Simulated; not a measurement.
# C7H17InO: single-point calculation

System: C7H17InO (InEt2(OiPr)).
Method: RKS PBE0-D4/def2-SVP.

The geometry comes from this level: PBE0-D4/def2-SVP.

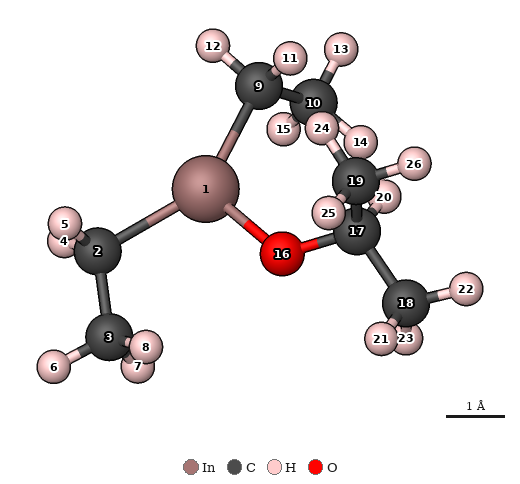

The structure as given in the input (ball-and-stick view, seen at a tilt; atoms are numbered from 1 in the order of the input). Sticks mark near contacts. Bond lengths as drawn: C–C 1.52 to 1.53 Å, C–H 1.10 to 1.12 Å, C–In 2.16 to 2.17 Å, C–O 1.40 Å and In–O 2.03 Å.

### The input
```yaml
crystal:
  periodic: [false, false, false]
  atoms:
    - {symbol: In, position_ang: [0.850131, 0.957054, 0.231659]}
    - {symbol: C, position_ang: [2.959806, 0.651957, 0.596693]}
    - {symbol: C, position_ang: [3.279214, -0.782682, 0.997233]}
    - {symbol: H, position_ang: [3.308481, 1.379663, 1.346609]}
    - {symbol: H, position_ang: [3.461371, 0.922064, -0.348731]}
    - {symbol: H, position_ang: [4.367930, -0.950764, 1.065325]}
    - {symbol: H, position_ang: [2.850627, -1.038599, 1.978945]}
    - {symbol: H, position_ang: [2.869701, -1.507302, 0.277740]}
    - {symbol: C, position_ang: [-0.699953, 2.478541, 0.204361]}
    - {symbol: C, position_ang: [-1.667812, 2.377093, 1.379608]}
    - {symbol: H, position_ang: [-1.232389, 2.352019, -0.753071]}
    - {symbol: H, position_ang: [-0.215762, 3.467468, 0.172293]}
    - {symbol: H, position_ang: [-2.460743, 3.142526, 1.317850]}
    - {symbol: H, position_ang: [-2.171732, 1.397724, 1.418361]}
    - {symbol: H, position_ang: [-1.163524, 2.520231, 2.349428]}
    - {symbol: O, position_ang: [0.118262, -0.881617, -0.223946]}
    - {symbol: C, position_ang: [-1.165095, -1.144422, -0.704735]}
    - {symbol: C, position_ang: [-1.539392, -2.573653, -0.339140]}
    - {symbol: C, position_ang: [-1.234581, -0.915766, -2.210970]}
    - {symbol: H, position_ang: [-1.919578, -0.471586, -0.234197]}
    - {symbol: H, position_ang: [-0.826382, -3.274711, -0.801695]}
    - {symbol: H, position_ang: [-2.556099, -2.831856, -0.675805]}
    - {symbol: H, position_ang: [-1.485250, -2.710548, 0.751166]}
    - {symbol: H, position_ang: [-0.997475, 0.132995, -2.455950]}
    - {symbol: H, position_ang: [-0.496369, -1.556023, -2.720092]}
    - {symbol: H, position_ang: [-2.233370, -1.139816, -2.618950]}
basis:
  gaussian: {orbitals: def2-SVP, initial_orbitals: start.molden}
hamiltonian: {xc: pbe0, dispersion: d4}
scf: {omitted_lower_state_checks: [starts]}
output: {orbitals: {seedname: orbitals}}
```

Hardware: 4 threads of Arm Neoverse V1, 23 GiB of memory available, shared host.

Run as:
```bash
dft run in.yaml --threads 4 --pin off --events-out ev --progress --plain --max-ram 6963MiB
```

### Output
```
Functional definition: PBE0
  name "PBE0"
  cite "Adamo & Barone, J. Chem. Phys. 110, 6158 (1999) doi:10.1063/1.478522"
  cite "Perdew, Burke & Ernzerhof, Phys. Rev. Lett. 77, 3865 (1996) doi:10.1103/PhysRevLett.77.3865"
  parent pbe
  parameter a = 0.25
  parameter kappa = 0.804
  parameter beta = 0.06672455060314922
  exchange = (1 - a)*pbe_x(kappa = kappa, mu = beta*pi^2/3) + a*exact_x
  correlation = pbe_c(beta = beta)
these checks for a lower state are left out or cut short: starts
2602 factors; their error is unknown
mean field evaluation 1: about -14738.6579 eV, gradient 2.8e1 eV
mean field evaluation 2: about -14738.9990 eV, gradient 4.6e-1 eV
mean field evaluation 4: about -14739.0597 eV, gradient 1.4e-3 eV
mean field -14739.05966398 eV, -541.6504521577 hartree, gradient 2.0e-5 eV, S^2 0.000000; 0 other end points of the search recorded, 0 dependent functions left out
reference -14739.05970694 eV, -541.6504537367 hartree; 44, 44 occupied and 179, 179 virtual orbitals, 2602 factors
Total energy: -14739.56280100 eV, -541.6689421024 hartree
Checks for a lower state left out: starts
```

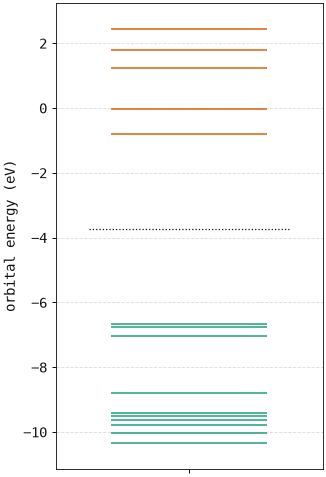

Orbital energies near the frontier; the dotted line parts filled from empty levels, and levels within 0.02 eV of each other stand side by side. Highest filled −6.65 eV, lowest empty −0.80 eV, 5.85 eV apart.

### Key numbers

| quantity | value |
| --- | --- |
| outcome | converged |
| total energy | −14739.5628 eV |
| mean-field energy | −14739.0597 eV |
| dispersion energy | −0.5031 eV |
| SCF solution under orbital rotations | stable |
| HOMO | −6.65 eV |
| LUMO | −0.80 eV |
| wall time | 7 s (CPU time 26 s) |
| peak memory | 1 GiB |
